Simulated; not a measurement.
# C2H7BSe: single points with varied inputs

How do the results and run time of C2H7BSe respond when the settings are drawn wide?

The runs use an electronic-structure code, Gaussian basis; the settings change from run to run.

## Step 1: The relaxed structure

The geometry comes from an earlier relaxation with PBE0-D4 in a triple-zeta def2 set; it is a stationary point, not always the lowest conformer.

SMILES `CB(C)[SeH]`, 11 atoms, charge 0, spin multiplicity 1.

Atoms are counted from 1 here; the program's logs count them from 0.

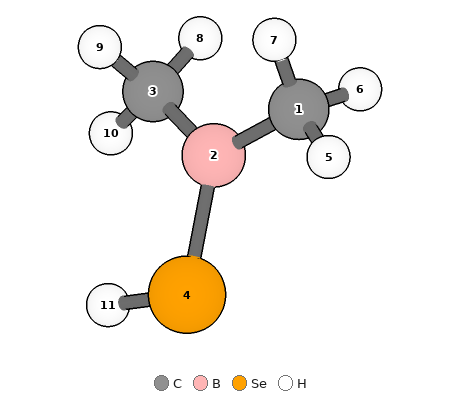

The geometry (carbon grey, boron pink, selenium orange, hydrogen white); atoms are numbered from 1 in the order of the file.

## Step 2: MP2/pcseg-2

Set apart from the defaults: a point charge of 1.00 e beside it.

The input, in.yaml:

```yaml
crystal:
  periodic: [false, false, false]
  atoms:
    - {symbol: C, position_ang: [0.048868, 1.290210, -0.851628]}
    - {symbol: B, position_ang: [-0.139328, -0.144595, -0.251626]}
    - {symbol: C, position_ang: [0.328511, -0.492651, 1.200043]}
    - {symbol: Se, position_ang: [-0.956559, -1.462652, -1.410182]}
    - {symbol: H, position_ang: [-0.164465, 1.387491, -1.917403]}
    - {symbol: H, position_ang: [-0.613391, 1.981799, -0.315713]}
    - {symbol: H, position_ang: [1.065632, 1.653407, -0.666494]}
    - {symbol: H, position_ang: [0.131738, 0.332898, 1.891502]}
    - {symbol: H, position_ang: [1.419989, -0.612250, 1.182295]}
    - {symbol: H, position_ang: [-0.090573, -1.409140, 1.617275]}
    - {symbol: H, position_ang: [-0.965120, -2.581417, -0.457569]}
basis:
  gaussian: {orbitals: pcseg-2, point_charges: [{charge: 1.00, position_ang: [6.332, -0.124, 0.174]}]}
hamiltonian: {xc: {name: HF}}
correlation: {method: mp2}
output: {forces: true}
```

On the command line:

```
dft run in.yaml --threads 4 --pin off --events-out ev --progress --plain --max-ram 10444MiB
```

Standard output, shortened:

```text
Functional definition: HF
  name "HF"
  cite "Fock, Z. Phys. 61, 126 (1930) doi:10.1007/BF01340294"
  parent pbe
[...]
1378 factors; integrals over basis functions are off by at most 1.0e-3 eV
[...]
mean field -68148.98412566 eV, -2504.4289735775 hartree, gradient 9.1e-6 eV, S^2 0.000000; 0 other end points of the search recorded, 0 dependent functions left out
12 core orbitals not correlated: weight in the atoms' cores, before any rotation towards them, 1.000 or more for the frozen orbitals, at most 0.000 for the correlated occupied ones
reference -68148.98412566 eV, -2504.4289735775 hartree; 17, 17 occupied and 202, 202 virtual orbitals, 1378 factors
second order -18.41278268 eV of doubles, -0.00000000 eV of singles
[...]
Total energy: -68167.39690834 eV, -2505.1056308604 hartree
Atom 0 at     0.048868     1.290210    -0.851628 Å, force     0.050241     0.217125    -0.053349 eV/Å
Atom 1 at    -0.139328    -0.144595    -0.251626 Å, force    -0.246684    -0.245625    -0.250744 eV/Å
Atom 2 at     0.328511    -0.492651     1.200043 Å, force     0.125276    -0.004096     0.289661 eV/Å
Atom 3 at    -0.956559    -1.462652    -1.410182 Å, force     0.129991    -0.087480     0.328239 eV/Å
Atom 4 at    -0.164465     1.387491    -1.917403 Å, force     0.032292    -0.029308     0.181227 eV/Å
Atom 5 at    -0.613391     1.981799    -0.315713 Å, force     0.106696    -0.118679    -0.086486 eV/Å
Atom 6 at     1.065632     1.653407    -0.666494 Å, force    -0.140489    -0.020300    -0.022124 eV/Å
Atom 7 at     0.131738     0.332898     1.891502 Å, force     0.011323    -0.134742    -0.108774 eV/Å
Atom 8 at     1.419989    -0.612250     1.182295 Å, force    -0.138878    -0.005130     0.001045 eV/Å
Atom 9 at    -0.090573    -1.409140     1.617275 Å, force     0.071521     0.154843    -0.077015 eV/Å
Atom 10 at    -0.965120    -2.581417    -0.457569 Å, force     0.003033     0.277079    -0.195258 eV/Å
Dipole moment:    -0.087869     0.025613     0.177235 e Å
```

Run time: 6.5 s. Hardware: 4 threads of Arm Neoverse V2, shared host; peak memory 0.66 GiB.

Largest force 0.429 eV/Å, dipole 0.96 D.

## Step 3: wPBEh/x2c-TZVPPall

Set apart from the defaults: charge -1, multiplicity 2.

Edit in.yaml of step 2 so:

```diff
@@ -15,5 +15,6 @@
 basis:
-  gaussian: {orbitals: pcseg-2, point_charges: [{charge: 1.00, position_ang: [6.332, -0.124, 0.174]}]}
-hamiltonian: {xc: {name: HF}}
-correlation: {method: mp2}
+  gaussian: {orbitals: x2c-TZVPPall}
+total_charge: -1
+magnetization: {spin_polarized: true, initial_magnetization: 1}
+hamiltonian: {xc: {name: wPBEh}}
 output: {forces: true}
```

Same command.

Standard output, shortened:

```text
Functional definition: wPBEh
  name "wPBEh"
  cite "Heyd, Scuseria & Ernzerhof, J. Chem. Phys. 118, 8207 (2003) doi:10.1063/1.1564060"
  cite "Krukau, Vydrov, Izmaylov & Scuseria, J. Chem. Phys. 125, 224106 (2006) doi:10.1063/1.2404663"
  cite "Heyd & Scuseria, J. Chem. Phys. 120, 7274 (2004) doi:10.1063/1.1668634"
  cite "Ernzerhof & Perdew, J. Chem. Phys. 109, 3313 (1998) doi:10.1063/1.476928"
  cite "Perdew, Burke & Ernzerhof, Phys. Rev. Lett. 77, 3865 (1996) doi:10.1103/PhysRevLett.77.3865"
  parent pbe
[...]
1363 factors; their error is unknown
116 factors; integrals over basis functions are off by at most 8.4e-7 eV
[...]
mean field -68975.94281149 eV, -2534.8191447489 hartree, gradient 2.5e-5 eV, S^2 0.755649; 4 other end points of the search recorded, 0 dependent functions left out
[...]
Atom 1 at    -0.139328    -0.144595    -0.251626 Å, force    -0.110640     0.320945     0.307220 eV/Å
Atom 2 at     0.328511    -0.492651     1.200043 Å, force     0.409361     0.032898    -0.070163 eV/Å
Atom 3 at    -0.956559    -1.462652    -1.410182 Å, force    -0.610193    -1.191336    -0.938015 eV/Å
Atom 4 at    -0.164465     1.387491    -1.917403 Å, force     0.019298     0.047143    -0.124684 eV/Å
Atom 5 at    -0.613391     1.981799    -0.315713 Å, force    -0.089655     0.514741    -0.072366 eV/Å
Atom 6 at     1.065632     1.653407    -0.666494 Å, force     0.273894     0.270485    -0.160433 eV/Å
Atom 7 at     0.131738     0.332898     1.891502 Å, force    -0.070182     0.088557     0.300317 eV/Å
Atom 8 at     1.419989    -0.612250     1.182295 Å, force     0.395130    -0.149212     0.465471 eV/Å
Atom 9 at    -0.090573    -1.409140     1.617275 Å, force    -0.081082    -0.087991     0.104853 eV/Å
Atom 10 at    -0.965120    -2.581417    -0.457569 Å, force    -0.067566    -0.057474    -0.054430 eV/Å
Dipole moment:    -0.145267    -0.302852    -0.179754 e Å
```

Wall time 12 s (4 threads of Arm Neoverse V2, shared host); peak memory 0.92 GiB.

Largest force 1.634 eV/Å, ⟨S²⟩ 0.756.

## Step 4: revPBE/def2-mTZVP

This run has multiplicity 3, restricted open-shell orbitals, atoms shaken by 0.15 Å, density fitting with cc-pVTZ-jkfit, D4 dispersion, the search for lower states set to light.

The input, in.yaml:

```yaml
crystal:
  periodic: [false, false, false]
  atoms:
    - {symbol: C, position_ang: [-0.017379, 1.428705, -0.837447]}
    - {symbol: B, position_ang: [-0.221596, 0.027379, -0.235982]}
    - {symbol: C, position_ang: [0.438829, -0.667615, 1.157301]}
    - {symbol: Se, position_ang: [-0.817794, -1.339673, -1.461801]}
    - {symbol: H, position_ang: [-0.318195, 1.081536, -1.904272]}
    - {symbol: H, position_ang: [-0.837094, 2.015155, -0.331738]}
    - {symbol: H, position_ang: [1.060576, 1.905097, -0.841639]}
    - {symbol: H, position_ang: [0.366137, 0.292106, 1.932627]}
    - {symbol: H, position_ang: [1.595248, -0.701282, 0.925582]}
    - {symbol: H, position_ang: [0.118307, -1.573160, 1.470437]}
    - {symbol: H, position_ang: [-0.985802, -2.855278, -0.460652]}
basis:
  gaussian: {orbitals: def2-mTZVP, fitting: {mean_field: cc-pVTZ-jkfit}}
magnetization: {spin_polarized: false, initial_magnetization: 2}
hamiltonian: {xc: {name: revPBE}, dispersion: d4}
scf: {lower_state_search: light}
```

Launched as before.

Standard output, shortened:

```text
Functional definition: revPBE
  name "revPBE"
  cite "Zhang & Yang, Phys. Rev. Lett. 80, 890 (1998) doi:10.1103/PhysRevLett.80.890"
  cite "Perdew, Burke & Ernzerhof, Phys. Rev. Lett. 77, 3865 (1996) doi:10.1103/PhysRevLett.77.3865"
[...]
654 factors; integrals over basis functions are off by at most 2.5e-1 eV
[...]
mean field -68203.81124563 eV, -2506.4438330731 hartree, gradient 1.1e-5 eV, S^2 2.000000; 8 other end points of the search recorded, 0 dependent functions left out
reference -68203.81130427 eV, -2506.4438352282 hartree; 30, 28 occupied and 84, 86 virtual orbitals, 654 factors
Total energy: -68204.47143939 eV, -2506.4680947464 hartree
```

Wall time 4.4 s (4 threads of Arm Neoverse V2, shared host).

## Step 5: RPA/aug-cc-pVDZ

This run has correlated electrons set to outside_noble_gas.

The input, in.yaml:

```yaml
crystal:
  periodic: [false, false, false]
  atoms:
    - {symbol: C, position_ang: [0.048868, 1.290210, -0.851628]}
    - {symbol: B, position_ang: [-0.139328, -0.144595, -0.251626]}
    - {symbol: C, position_ang: [0.328511, -0.492651, 1.200043]}
    - {symbol: Se, position_ang: [-0.956559, -1.462652, -1.410182]}
    - {symbol: H, position_ang: [-0.164465, 1.387491, -1.917403]}
    - {symbol: H, position_ang: [-0.613391, 1.981799, -0.315713]}
    - {symbol: H, position_ang: [1.065632, 1.653407, -0.666494]}
    - {symbol: H, position_ang: [0.131738, 0.332898, 1.891502]}
    - {symbol: H, position_ang: [1.419989, -0.612250, 1.182295]}
    - {symbol: H, position_ang: [-0.090573, -1.409140, 1.617275]}
    - {symbol: H, position_ang: [-0.965120, -2.581417, -0.457569]}
basis:
  gaussian: {orbitals: aug-cc-pVDZ}
hamiltonian: {xc: {name: PBE}}
correlation: {method: rpa, electrons: outside_noble_gas}
```

The command is unchanged.

Standard output, shortened:

```text
Functional definition: PBE
  name "PBE"
  cite "Perdew, Burke & Ernzerhof, Phys. Rev. Lett. 77, 3865 (1996) doi:10.1103/PhysRevLett.77.3865"
  parent pbe
[...]
1700 factors; integrals over basis functions are off by at most 9.6e-4 eV
[...]
mean field -68200.59499045 eV, -2506.3256378755 hartree, gradient 3.2e-6 eV, S^2 0.000000; 0 other end points of the search recorded, 0 dependent functions left out
17 core orbitals not correlated: weight in the atoms' cores, before any rotation towards them, 1.000 or more for the frozen orbitals, at most 0.000 for the correlated occupied ones
reference -68146.10721020 eV, -2504.3232488844 hartree; 12, 12 occupied and 139, 139 virtual orbitals, 1700 factors
Total energy: -68170.35293658 eV, -2505.2142628945 hartree
```

Wall time 3.8 s (4 threads of Arm Neoverse V2, shared host).

## Step 6: CAM-B3LYP/def2-SVP

Options: D3(BJ) dispersion.

Edit in.yaml of step 5 so:

```diff
@@ -15,4 +15,4 @@
 basis:
-  gaussian: {orbitals: aug-cc-pVDZ}
-hamiltonian: {xc: {name: PBE}}
-correlation: {method: rpa, electrons: outside_noble_gas}
+  gaussian: {orbitals: def2-SVP}
+hamiltonian: {xc: {name: CAM-B3LYP}, dispersion: d3bj}
+output: {forces: true}
```

Same command.

Standard output, shortened:

```text
Functional definition: CAM-B3LYP
  name "CAM-B3LYP"
  cite "Yanai, Tew & Handy, Chem. Phys. Lett. 393, 51 (2004) doi:10.1016/j.cplett.2004.06.011"
  cite "Iikura, Tsuneda, Yanai & Hirao, J. Chem. Phys. 115, 3540 (2001) doi:10.1063/1.1383587"
  cite "Becke, Phys. Rev. A 38, 3098 (1988) doi:10.1103/PhysRevA.38.3098"
  cite "Lee, Yang & Parr, Phys. Rev. B 37, 785 (1988) doi:10.1103/PhysRevB.37.785"
  cite "Vosko, Wilk & Nusair, Can. J. Phys. 58, 1200 (1980) doi:10.1139/p80-159"
[...]
  # Exact exchange under (alpha + beta erf(omega r))/r, Becke's under what is left of 1/r.
[...]
1109 factors; integrals over basis functions are off by at most 1.1e-3 eV
324 factors; integrals over basis functions are off by at most 7.5e-6 eV
[...]
Atom 1 at    -0.139328    -0.144595    -0.251626 Å, force    -0.069570    -0.092421    -0.098263 eV/Å
Atom 2 at     0.328511    -0.492651     1.200043 Å, force    -0.045952     0.038525    -0.098705 eV/Å
Atom 3 at    -0.956559    -1.462652    -1.410182 Å, force     0.007343    -0.001283     0.013858 eV/Å
Atom 4 at    -0.164465     1.387491    -1.917403 Å, force    -0.054371     0.013002    -0.260492 eV/Å
Atom 5 at    -0.613391     1.981799    -0.315713 Å, force    -0.153822     0.140525     0.132244 eV/Å
Atom 6 at     1.065632     1.653407    -0.666494 Å, force     0.237068     0.073278     0.047109 eV/Å
Atom 7 at     0.131738     0.332898     1.891502 Å, force    -0.049504     0.193965     0.152626 eV/Å
Atom 8 at     1.419989    -0.612250     1.182295 Å, force     0.242437    -0.020280    -0.023791 eV/Å
Atom 9 at    -0.090573    -1.409140     1.617275 Å, force    -0.107833    -0.226894     0.099601 eV/Å
Atom 10 at    -0.965120    -2.581417    -0.457569 Å, force    -0.006880    -0.011647    -0.008534 eV/Å
Dipole moment:     0.105207     0.061942     0.216964 e Å
```

It took 1.4 s on 4 threads of Arm Neoverse V2, shared host.

Largest force 0.270 eV/Å, dipole 1.20 D.

(Continued in part 2 of 2.)
